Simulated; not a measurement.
## Dielectric response of MgO (110) films

Aim: the electronic and static ε of rocksalt MgO (110) from films of several thicknesses in a field.

Program: an electronic-structure code. Level of theory: plane-wave DFT, PBE, built-in PAW, in the first sound run; inputs show where later runs differ. Results are calculated unless marked as measured.

Experimental background.

For MgO, rocksalt (wedged single crystal slab, 295 K), “Infrared Optical Properties of Ferropericlase (Mg1-xFexO): Experiment and Theory” (2007, arxiv:0704.2267) gives, by infrared reflectance, oscillator fit: ε∞ (high-frequency dielectric constant) 2.95 ± 0.1.

## (1) The starting structure

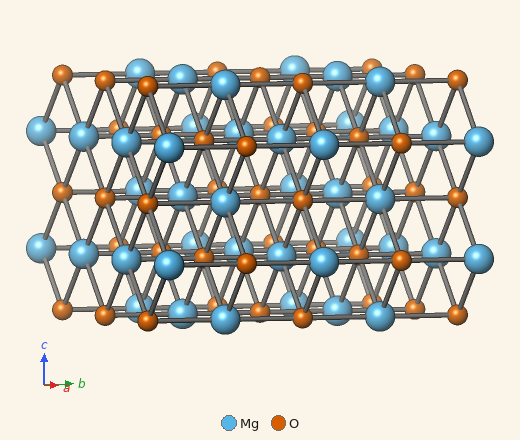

Start, viewed from the side, with the c axis up; magnesium blue, oxygen orange. 3×2×1 cells are drawn. Some periodic images of atoms are drawn too.

The cell holds 10 atoms: 5 Mg and 5 O. Its edges and angles: a = 2.977 Å, b = 4.210 Å, c = 23.954 Å, α = 90.0°, β = 90.0°, γ = 90.0°. It derives from MgO (rocksalt MgO). Vacuum lies along c.

## (2) Relaxation, 10 atoms, units 5

The structure is relaxed first, because levels and dipoles at a surface follow the positions of the outer atoms.

input.yaml reads:

```yaml
crystal:
  lattice:
    - [2.97691955, 0.0, 0.0]
    - [0.0, 4.21, 0.0]
    - [0.0, 0.0, 23.9538390976]
  atoms:
    - { symbol: Mg, position: [0.5, 0.5, 0.375722654] }
    - { symbol: O, position: [0.5, 0.0, 0.375722654] }
    - { symbol: Mg, position: [0.0, 0.0, 0.437861327] }
    - { symbol: O, position: [0.0, 0.5, 0.437861327] }
    - { symbol: Mg, position: [0.5, 0.5, 0.5] }
    - { symbol: O, position: [0.5, 0.0, 0.5] }
    - { symbol: Mg, position: [0.0, 0.0, 0.562138673] }
    - { symbol: O, position: [0.0, 0.5, 0.562138673] }
    - { symbol: Mg, position: [0.5, 0.5, 0.624277346] }
    - { symbol: O, position: [0.5, 0.0, 0.624277346] }
kpoints:
  mp_grid: { grid: [10, 6, 1] }
hamiltonian:
  xc: pbe
scf:
  occupations: { method: fixed }
  convergence: { dr2_threshold: 1.0e-09 }
efield:
  axis: 3
  dipole_correction: true
  ramp_position: 0.97
  ramp_width: 0.06
relax:
  f_tol: 0.003
  max_steps: 100
output:
  write_potential: true
  write_density: true
  volumetric_format: npy
```

Command:

```sh
$ dft run input.yaml --threads 4 --pin off --max-ram 8192MiB --backend cpu --events-out ev --progress --plain --runs-dir out
```

Numbers of over 12 decimals in the logs are rounded to 6 here.

The log of the run:

```text
Engine: dft, aarch64-unknown-linux-gnu
Pseudopotentials: kind: paw
Pseudopotential: Mg, paw, valence charge 10, recommended cutoff 420 eV (normal), Mg.paw
Pseudopotential: O, paw, valence charge 6, recommended cutoff 420 eV (normal), O.paw
Functional definition: PBE
  parameter kappa = 0.804
  parameter beta = 0.066725
  exchange = pbe_x(kappa = kappa, mu = beta*pi^2/3)
  correlation = pbe_c(beta = beta)
Crystal: 10 atoms, lattice volume = 300.209 Å³
Basis set: ecut = 420 eV, 5799 PW (Γ), exchange–correlation on 40×60×324 points (8 copies of the dense FFT grid, shifted against one another)
Bands: 50, of which v1, the nominal top of the filled ones, is band 40 counted from 1 (39 counted from 0)
Symmetry: 4 space group operations
k-points: 24 of 60
Non-local potential: Mg, projectors of the file, l = 0: 3, l = 1: 2, l = 2: 1
Non-local potential: O, projectors of the file, l = 0: 2, l = 1: 2, l = 2: 1
PAW form: soft (Blöchl's): semilocal exchange-correlation on the pseudo side does not see the compensation charge
PAW one-centre angular grid: Mg, 110 points (default); XC on 64 Gauss nodes
PAW one-centre angular grid: O, 110 points (default); XC on 64 Gauss nodes
Initial density: superposition of atomic densities (neutral atoms: chi_scale 0, normalization atom), corrected by the library's trained network
Initial wavefunctions: pseudopotential atomic-orbital guess
Functional: x = pbe(κ = 0.804, μ = 0.219515), c = pbe(β = 0.066725)
SCF iter   1: F=—  HF=-12467.078781 eV  |F-HF|=—  |Δ(HF+E_count)|=         —  Δρ=1.83e-3  dr2=2.07e-2  ethr=1.77e-3  p=0.000 e·Å  D=2.02e-13 V/Å  ΔV_dip=-0.00 eV  dr2_dipole=2.07e-10  V_vac-E_F(+/−)=4.25/4.25 eV  ⟨swp⟩=5.8  Hψ=4293  notcnv=0  defer=190
efield: sawtooth ramp at fractional position 0.9700 (set: `efield.ramp_position`, or a place that a band, a saddle search or an elastic batch's reference lends), width 0.0600; the density the first Hamiltonian is built on has a dipole p = 0.000 e·Å; the dipole correction subtracts the counter field D = 2.02e-13 V/Å, which shifts the + side's vacuum level by -0.00 eV against the − side's; the planar-averaged density in the ramp window peaks in size at 9.5e-6 e/Å³
preconditioner: auto → Resta (q_TF=auto, 2.189 Å⁻¹)  ε∞=2.2  [insulator: Δε(μ)=1.459 eV  Ē_g=12.596 eV  n_scr=52 (ndim 8)  ℏωp=13.6 eV  f_vac=0.627  ε∞_Penn≈2.2  vacuum switching on, ρ_ref=1.2e-2 e/Å³]
SCF iter   2: F=—  HF=-12467.076748 eV  |F-HF|=—  |Δ(HF+E_count)|=   2.03e-3  Δρ=1.08e-3  dr2=1.95e-3  ethr=2.58e-5  p=-0.000 e·Å  D=-3.63e-6 V/Å  ΔV_dip=0.00 eV  dr2_dipole=1.75e-10  V_vac-E_F(+/−)=4.19/4.19 eV  ⟨swp⟩=3.2  Hψ=2156  notcnv=0  defer=192
density mixer auto → msr1: gapped (density of states about μ 0.07 of a free-electron gas's, 52 screened modes)
SCF iter   3: F=—  HF=-12467.077072 eV  |F-HF|=—  |Δ(HF+E_count)|=   3.24e-4  Δρ=4.76e-4  dr2=5.55e-4  ethr=2.43e-6  p=0.000 e·Å  D=1.41e-7 V/Å  ΔV_dip=-0.00 eV  dr2_dipole=2.55e-12  V_vac-E_F(+/−)=4.16/4.16 eV  ⟨swp⟩=2.5  Hψ=1653  notcnv=0  defer=192
SCF iter   4: F=—  HF=-12467.077111 eV  |F-HF|=—  |Δ(HF+E_count)|=   3.81e-5  Δρ=2.07e-4  dr2=7.60e-5  ethr=6.94e-7  p=0.000 e·Å  D=9.76e-7 V/Å  ΔV_dip=-0.00 eV  dr2_dipole=4.15e-12  V_vac-E_F(+/−)=4.16/4.16 eV  ⟨swp⟩=2.0  Hψ=1599  notcnv=0  defer=192
SCF iter   5: F=—  HF=-12467.077146 eV  |F-HF|=—  |Δ(HF+E_count)|=   3.55e-5  Δρ=9.72e-5  dr2=2.23e-5  ethr=9.50e-8  p=0.000 e·Å  D=1.27e-7 V/Å  ΔV_dip=-0.00 eV  dr2_dipole=4.97e-13  V_vac-E_F(+/−)=4.16/4.16 eV  ⟨swp⟩=2.6  Hψ=1605  notcnv=0  defer=192
SCF iter   6: F=—  HF=-12467.077143 eV  |F-HF|=—  |Δ(HF+E_count)|=   3.38e-6  Δρ=1.66e-5  dr2=6.49e-7  ethr=2.79e-8  p=0.000 e·Å  D=1.96e-7 V/Å  ΔV_dip=-0.00 eV  dr2_dipole=2.72e-13  V_vac-E_F(+/−)=4.16/4.16 eV  ⟨swp⟩=2.0  Hψ=1519  notcnv=0  defer=192
SCF iter   7: F=—  HF=-12467.077183 eV  |F-HF|=—  |Δ(HF+E_count)|=   4.05e-5  Δρ=8.22e-6  dr2=1.55e-7  ethr=8.11e-10  p=0.000 e·Å  D=8.77e-7 V/Å  ΔV_dip=-0.00 eV  dr2_dipole=3.83e-12  V_vac-E_F(+/−)=4.16/4.16 eV  ⟨swp⟩=3.5  Hψ=2343  notcnv=0  defer=192
SCF iter   8: F=—  HF=-12467.077183 eV  |F-HF|=—  |Δ(HF+E_count)|=   9.23e-9  Δρ=2.62e-6  dr2=1.59e-8  ethr=1.93e-10  p=0.000 e·Å  D=4.08e-7 V/Å  ΔV_dip=-0.00 eV  dr2_dipole=6.13e-14  V_vac-E_F(+/−)=4.16/4.16 eV  ⟨swp⟩=2.0  Hψ=1579  notcnv=0  defer=192
SCF iter   9: F=—  HF=-12467.077183 eV  |F-HF|=—  |Δ(HF+E_count)|=  2.31e-10  Δρ=6.87e-7  dr2=1.11e-9  ethr=1.99e-11  p=0.000 e·Å  D=3.07e-7 V/Å  ΔV_dip=-0.00 eV  dr2_dipole=1.09e-12  V_vac-E_F(+/−)=4.16/4.16 eV  ⟨swp⟩=2.2  Hψ=1606  notcnv=0  defer=192
SCF iter  10: F=-12467.077183 eV  HF=-12467.077183 eV  |F-HF|=5.09e-11  |Δ(HF+E_count)|=  9.99e-10  Δρ=1.62e-7  dr2=6.50e-11  ethr=1.25e-12  p=-0.000 e·Å  D=-1.54e-7 V/Å  ΔV_dip=0.00 eV  dr2_dipole=2.47e-13  V_vac-E_F(+/−)=4.16/4.16 eV  ⟨swp⟩=8.5  Hψ=6439  notcnv=0
SCF 1 converged in 10 iterations: F = -12467.077183 eV  dr2 = 6.50e-11
  greatest PAW one-centre occupation: 1.000 electrons in one spin orbital (limit 2), on the Mg atom at site 6 (counted from 0), in its partial waves of l = 0
relax step   1: F+E_penalty+E_count = -12467.07718320 eV  Δ(F+E_penalty+E_count) = +0.000e0 eV  max|allowed force component| = 9.791e-1 eV/Å  Δτ_max = 0.0000 Å  (10 SCF iters, accepted)
Initial density: handed on by an earlier stage of this run
Initial wavefunctions: those handed on with the density
iter 1 solved again at ethr=1.79e-5 eV; its pass at ethr=3.10e-3 eV (dr2=1.43e-2 eV) is discarded
SCF iter   1: F=—  HF=-12467.196333 eV  |F-HF|=—  |Δ(HF+E_count)|=         —  Δρ=1.58e-3  dr2=1.49e-2  ethr=1.79e-5  p=-0.000 e·Å  D=-1.54e-7 V/Å  ΔV_dip=0.00 eV  dr2_dipole=3.08e-12  V_vac-E_F(+/−)=4.23/4.23 eV  ⟨swp⟩=2.0  Hψ=4134  notcnv=0  defer=192
efield: sawtooth ramp at fractional position 0.9700 (set: `efield.ramp_position`, or a place that a band, a saddle search or an elastic batch's reference lends), width 0.0600; the density the first Hamiltonian is built on has a dipole p = -0.000 e·Å; the dipole correction subtracts the counter field D = -1.54e-7 V/Å, which shifts the + side's vacuum level by +0.00 eV against the − side's; the planar-averaged density in the ramp window peaks in size at 7.7e-6 e/Å³
preconditioner: auto → Resta (q_TF=auto, 2.189 Å⁻¹)  ε∞=2.2  [insulator: Δε(μ)=1.648 eV  Ē_g=12.572 eV  n_scr=52 (ndim 8)  ℏωp=13.6 eV  f_vac=0.633  ε∞_Penn≈2.2  vacuum switching on, ρ_ref=1.1e-2 e/Å³]
[...]
SCF iter  10: F=-12467.261824 eV  HF=-12467.261824 eV  |F-HF|=2.27e-10  |Δ(HF+E_count)|=   1.28e-9  Δρ=4.43e-7  dr2=4.33e-10  ethr=1.25e-12  p=-0.000 e·Å  D=-6.31e-7 V/Å  ΔV_dip=0.00 eV  dr2_dipole=5.70e-14  V_vac-E_F(+/−)=4.58/4.58 eV  ⟨swp⟩=9.0  Hψ=6791  notcnv=0
SCF 3 converged in 10 iterations: F = -12467.261824 eV  dr2 = 4.33e-10
relax step   3: F+E_penalty+E_count = -12467.26182430 eV  Δ(F+E_penalty+E_count) = -6.882e-2 eV  max|allowed force component| = 2.631e-2 eV/Å  Δτ_max = 0.0474 Å  (10 SCF iters, accepted)
[...]
relax step   4: F+E_penalty+E_count = -12467.26200656 eV  Δ(F+E_penalty+E_count) = -1.823e-4 eV  max|allowed force component| = 5.655e-3 eV/Å  Δτ_max = 0.0060 Å  (8 SCF iters, accepted)
SCF iter   1: F=—  HF=-12467.262013 eV  |F-HF|=—  |Δ(HF+E_count)|=         —  Δρ=1.20e-4  dr2=7.03e-5  ethr=8.35e-7  p=0.000 e·Å  D=1.59e-7 V/Å  ΔV_dip=-0.00 eV  dr2_dipole=8.91e-13  V_vac-E_F(+/−)=4.57/4.57 eV  ⟨swp⟩=2.9  Hψ=2133  notcnv=0  defer=192
efield: sawtooth ramp at fractional position 0.9700 (set: `efield.ramp_position`, or a place that a band, a saddle search or an elastic batch's reference lends), width 0.0600; the density the first Hamiltonian is built on has a dipole p = 0.000 e·Å; the dipole correction subtracts the counter field D = 1.59e-7 V/Å, which shifts the + side's vacuum level by -0.00 eV against the − side's; the planar-averaged density in the ramp window peaks in size at 5.7e-6 e/Å³
preconditioner: auto → Resta (q_TF=auto, 2.189 Å⁻¹)  ε∞=2.1  [insulator: Δε(μ)=1.882 eV  Ē_g=12.753 eV  n_scr=52 (ndim 8)  ℏωp=13.6 eV  f_vac=0.633  ε∞_Penn≈2.1  vacuum switching on, ρ_ref=1.2e-2 e/Å³]
SCF iter   2: F=—  HF=-12467.261995 eV  |F-HF|=—  |Δ(HF+E_count)|=   1.86e-5  Δρ=5.34e-5  dr2=8.62e-6  ethr=8.79e-8  p=0.000 e·Å  D=4.04e-7 V/Å  ΔV_dip=-0.00 eV  dr2_dipole=4.85e-14  V_vac-E_F(+/−)=4.57/4.57 eV  ⟨swp⟩=2.0  Hψ=1743  notcnv=0  defer=171  κ⁻¹=1.0e0(r=1)
density mixer auto → broyden: gapped, where msr1 would fit the directions that read negative (density of states about μ 0.04 of a free-electron gas's, 52 screened modes)
SCF iter   3: F=—  HF=-12467.261993 eV  |F-HF|=—  |Δ(HF+E_count)|=   2.06e-6  Δρ=2.55e-5  dr2=1.76e-6  ethr=1.08e-8  p=0.000 e·Å  D=4.77e-7 V/Å  ΔV_dip=-0.00 eV  dr2_dipole=3.22e-15  V_vac-E_F(+/−)=4.57/4.57 eV  ⟨swp⟩=2.0  Hψ=1514  notcnv=0  defer=122  κ⁻¹=1.1e-1(r=2)
SCF iter   4: F=—  HF=-12467.262033 eV  |F-HF|=—  |Δ(HF+E_count)|=   4.03e-5  Δρ=1.21e-5  dr2=4.42e-7  ethr=2.20e-9  p=0.000 e·Å  D=4.65e-7 V/Å  ΔV_dip=-0.00 eV  dr2_dipole=9.37e-16  V_vac-E_F(+/−)=4.57/4.57 eV  ⟨swp⟩=2.0  Hψ=1529  notcnv=0  defer=120  κ⁻¹=1.3e-2(r=3)
SCF iter   5: F=—  HF=-12467.262033 eV  |F-HF|=—  |Δ(HF+E_count)|=   6.45e-8  Δρ=3.80e-6  dr2=3.19e-8  ethr=5.52e-10  p=0.000 e·Å  D=4.51e-7 V/Å  ΔV_dip=-0.00 eV  dr2_dipole=3.18e-16  V_vac-E_F(+/−)=4.57/4.57 eV  ⟨swp⟩=2.0  Hψ=1554  notcnv=0  defer=122  κ⁻¹=2.6e-3(r=4)
SCF iter   6: F=—  HF=-12467.262033 eV  |F-HF|=—  |Δ(HF+E_count)|=   1.04e-8  Δρ=1.26e-6  dr2=4.06e-9  ethr=3.98e-11  p=0.000 e·Å  D=4.43e-7 V/Å  ΔV_dip=-0.00 eV  dr2_dipole=1.19e-12  V_vac-E_F(+/−)=4.57/4.57 eV  ⟨swp⟩=2.8  Hψ=1706  notcnv=0  defer=122  κ⁻¹=1.3e-4(r=5)
SCF iter   7: F=-12467.262033 eV  HF=-12467.262033 eV  |F-HF|=3.60e-10  |Δ(HF+E_count)|=   3.81e-9  Δρ=3.93e-7  dr2=3.86e-10  ethr=1.25e-12  p=0.000 e·Å  D=2.38e-8 V/Å  ΔV_dip=-0.00 eV  dr2_dipole=7.85e-14  V_vac-E_F(+/−)=4.57/4.57 eV  ⟨swp⟩=8.6  Hψ=6873  notcnv=0
SCF 5 converged in 7 iterations: F = -12467.262033 eV  dr2 = 3.86e-10
relax step   5: F+E_penalty+E_count = -12467.26203295 eV  Δ(F+E_penalty+E_count) = -2.638e-5 eV  max|allowed force component| = 1.274e-3 eV/Å  Δτ_max = 0.0020 Å  (7 SCF iters, accepted)
NSCF: frozen V_eff on 24 k-points
the search or the solves at the SCF's close seem to have found levels that the self-consistency loop had missed (the run counts 3). By its estimate they hold under 1e-12 electrons; where the run keeps them, the occupations were computed again with them
WARN: The output density's exchange-correlation potential varies sharply where the density is thin. Do not read a vacuum level from v_tot or v_xc, or from such a field of the output density. On a cell that repeats whose density bears no net charge and no dipole along the vacuum's axis use v_es (v_loc + v_h of the components); under efield.dipole_correction with no amplitude use v_es + v_field, which holds any externa [...]
SCF converged after 7 iterations
Stability not checked: this state was not tested for a lower state beside it, because the mixer in use, unlike msr1, does not test its closes by its own steps (another_mixer; see scf.mixing.algorithm and scf.lower_state_search)
Free energy (F): -12467.262033 eV
Harris-Foulkes:  -12467.262033 eV  (|F-HF|=3.60e-10)
Internal energy: -12467.262033 eV  (E = F + TS)
E sigma→0 (E₀):  -12467.262033 eV
Fermi energy:    -0.299985 eV
Dipole field:    D = 0.000000 V/Å  (p = 0.000001 e·Å, saw-weighted, corrected)
Work function:   Φ+ = 4.5694 eV   Φ− = 4.5694 eV
Levels:          The Fermi level and band energies are counted from a zero that moves with the ramp; work functions are not
--- Per-component energies (eV) ---
  E_band       = -2211.366711
  E_kinetic    = 1270.297523
  E_local      = -96897.883878  (includes V_loc(G=0)·N_el)
  E_nonlocal   = 714.417726
  E_hartree    = 46842.444173
  E_xc         = -522.825645
  E_vxc        = -669.647498  (∫ρ·V_xc dr)
  E_paw        = -2250.209943  (= ΣΔE_a)
  E_vpaw       = -313.451389  (= ΣTr[D̂ρ^β])
  E_aug_tail   = 0.012408  (compensation charges beyond the density's cutoff)
  E_efield     = 0.000000  (sawtooth field / dipole correction)
  E_vefield    = -0.000000  (∫n·V_field dr)
  E_ewald      = 38376.485602
  E_smearing   = -0.000000  (= −TS)
  E_closure    = -0.000000  (closes the sum)
  Σ components = -12467.262033   (vs F -12467.262033, Δ=0.00e0)
--- Forces (eV/Å), atoms counted from 1 ---
  atom   1  Mg     0.00000000     0.00000000     0.00127206
  atom   2  O      0.00000000     0.00000000    -0.00111619
  atom   3  Mg     0.00000000     0.00000000    -0.00070903
  atom   4  O      0.00000000     0.00000000     0.00027002
  atom   5  Mg     0.00000000     0.00000000     0.00000024
  atom   6  O      0.00000000     0.00000000    -0.00000064
  atom   7  Mg     0.00000000     0.00000000     0.00070816
  atom   8  O      0.00000000     0.00000000    -0.00026969
  atom   9  Mg     0.00000000     0.00000000    -0.00127366
  atom  10  O      0.00000000     0.00000000     0.00111791
  max |Σ_I F_I| component: 8.44e-7 eV/Å
--- Band table (eV; the first three rows and the last of 24) ---
  k-point 0: bands = [... 36 lower, -1.3607, -1.2576, -0.3031, -0.3000, 1.5777, 2.0327, 4.0832, 4.4161, ... 6 higher]
  k-point 1: bands = [... 36 lower, -1.2961, -1.2548, -0.3242, -0.3237, 1.9993, 2.2452, 4.3516, 4.6577, ... 6 higher]
  k-point 2: bands = [... 36 lower, -1.3865, -1.2051, -0.3671, -0.3669, 2.6500, 2.7336, 5.0820, 5.3129, ... 6 higher]
  k-point 23: bands = [... 36 lower, -1.8410, -1.7384, -1.4610, -0.9333, 4.5729, 4.9076, 6.7812, 6.7888, ... 6 higher]
--- Relaxed structure (5 steps of the walk, 5 accepted, 0 SCFs on fresh bases) ---
  F+E_penalty+E_count = -12467.26203295 eV   max|allowed force component| = 1.274e-3 eV/Å
  atoms:
    - { symbol: Mg, position: [0.5, 0.5, 0.379123] }
    - { symbol: O, position: [0.5, 0.0, 0.375654] }
    - { symbol: Mg, position: [0.0, 0.0, 0.434300] }
    - { symbol: O, position: [0.0, 0.5, 0.436280] }
    - { symbol: Mg, position: [0.5, 0.5, 0.500000] }
    - { symbol: O, position: [0.5, 0.0, 0.500000] }
    - { symbol: Mg, position: [0.0, 0.0, 0.565700] }
    - { symbol: O, position: [0.0, 0.5, 0.563720] }
    - { symbol: Mg, position: [0.5, 0.5, 0.620877] }
    - { symbol: O, position: [0.5, 0.0, 0.624346] }
```

It took 38 s on 4 threads of Arm Neoverse V1, shared host; peak memory 0.71 GiB.

Relaxation path:

| step | energy less that of the first step (eV) | largest force component (eV/Å) |
| --- | --- | --- |
| 1 | 0.0000 | 0.9791 |
| 2 | -0.1158 | 0.5779 |
| 3 | -0.1846 | 0.0263 |
| 4 | -0.1848 | 0.0057 |
| 5 | -0.1849 | 0.0013 |

The run keeps the 4 symmetry operations that it works with, so distortions that break them were not tested.

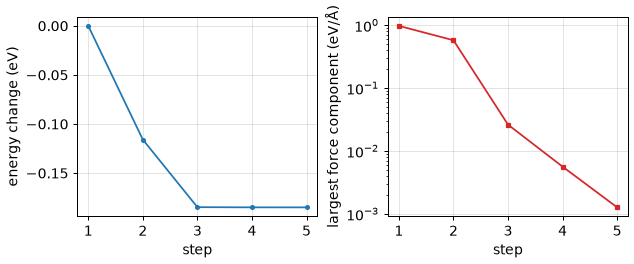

Energy and largest force along the relaxation.

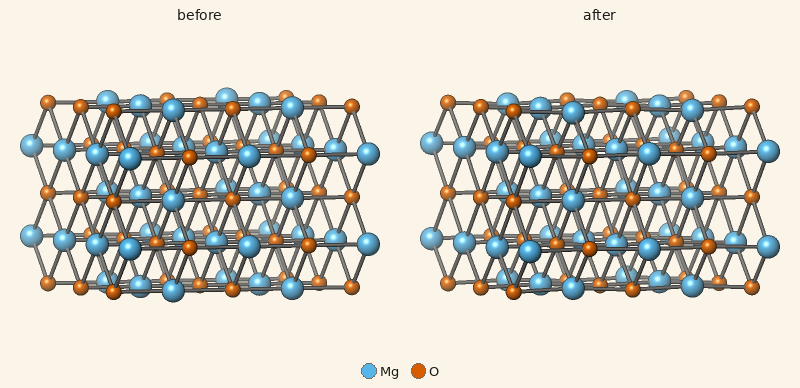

The structure before and after the relaxation, drawn at the same scale.

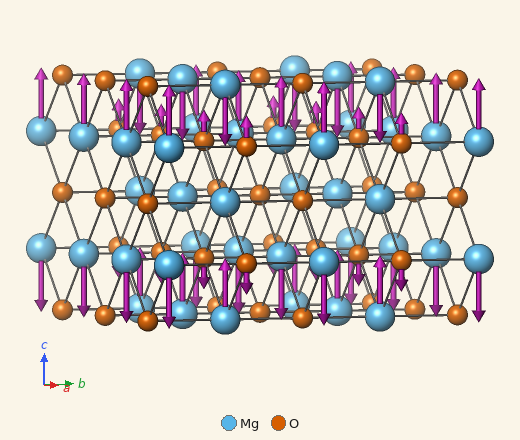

Displacements in the relaxation, exaggerated; the longest in the cell stands for 0.09 Å. 3×2×1 cells are drawn. Some periodic images of atoms are drawn too.

The atoms that moved most (Å):

| atom | dx | dy | dz | length |
| --- | --- | --- | --- | --- |
| Mg7 | 0.000 | 0.000 | 0.085 | 0.085 |
| Mg3 | 0.000 | 0.000 | -0.085 | 0.085 |
| Mg1 | 0.000 | 0.000 | 0.081 | 0.081 |
| Mg9 | 0.000 | 0.000 | -0.081 | 0.081 |
| O4 | 0.000 | 0.000 | -0.038 | 0.038 |
| O8 | 0.000 | 0.000 | 0.038 | 0.038 |

This step gave:

- gap on the k-mesh: 1.878 eV
- dipole along the normal: 5.50e-7 e·Å
- ionisation energy, upper face: 4.569 eV
- electron affinity, upper face: 2.692 eV

Running mean over 1.488 Å of the planar mean; the ramp of the sawtooth is left out. Electron's electrostatic potential energy less the highest filled level against z:

| z (Å) | electron's electrostatic potential energy less the highest filled level (eV) |
| --- | --- |
| 3 | 4.57 |
| 4 | 4.57 |
| 5 | 4.57 |
| 6 | 4.56 |
| 7 | 4.40 |
| 8 | 1.79 |
| 9 | -5.62 |
| 10 | -6.94 |
| 11 | -5.62 |
| 12 | -5.89 |
| 13 | -5.66 |
| 14 | -7.00 |
| 15 | -5.46 |
| 16 | 2.11 |
| 17 | 4.42 |
| 18 | 4.56 |
| 19 | 4.57 |
| 20 | 4.57 |

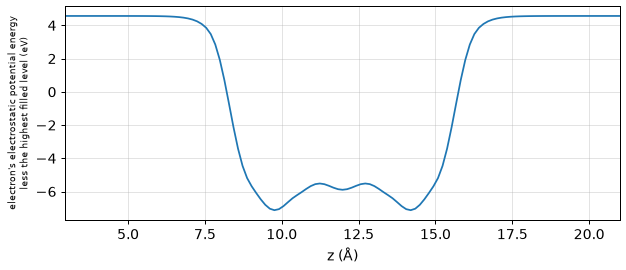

Electron's electrostatic potential energy less the highest filled level against z.

The relaxation took 5 steps and lowered the energy by 0.18 eV; the largest force on the free atoms ends at 0.0013 eV/Å.

The gap is 1.88 eV, with the valence edge 4.57 eV and the conduction edge 2.69 eV under the upper vacuum level.

(Part 1 of 5 ends here.)

[Logs are printed without paths, hosts, clocks, repeated set-up lines and the standing remarks that a program may print on its own settings, such as how far it seeks lower states.]

[Hosts, paths, dates, database ids (printed as entryN), source tags and the programs' standing remarks are cut or masked in the printed files.]

[Maps of the electrostatic potential energy from the program leave out the sawtooth potential of an applied field or a dipole correction, so their vacuum need not be flat; planar profiles and work functions include it.]
